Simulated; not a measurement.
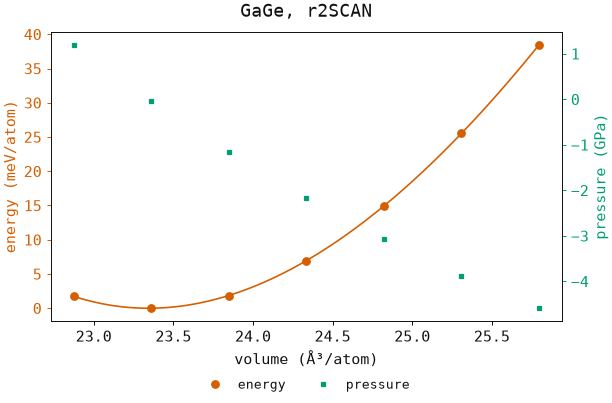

The picture above shows the energy and pressure against volume for GaGe, space group F-43m (No. 216).

Cell as given: a = 4.098 Å, b = 4.098 Å, c = 4.098 Å, α = 60.00°, β = 60.00°, γ = 60.00°; 2 atoms.

Method: all-electron LAPW DFT, no spin polarisation; energies at scaled volumes of the given cell, shape and fractions fixed, counted from the fit's minimum, third-order Birch-Murnaghan fit. Level: r2SCAN.

- k mesh: 8×8×8
- occupations: Fermi–Dirac
- smearing width: 0.05 eV
- potentials: all electron LAPW, scalar relativistic
- program settings: basis error eV/atom 0.001

### How stiff is the solid, and where is its volume at rest?

A third-order Birch–Murnaghan fit gives V0 = 23.34 Å³/atom, B0 = 56.9 GPa and B′ = 4.2.

### Read off the course of the pressure.

It falls from 1.19 GPa at volume 22.87 Å³/atom to −4.59 GPa at 25.79 Å³/atom, and changes sign near 23.35 Å³/atom.

Time and hardware: a run of the r2SCAN equation of state behind this (2 atoms in its input) took 92 s on one thread of Intel Xeon 6975P-C (Granite Rapids). The host was shared, and the program was a development build.
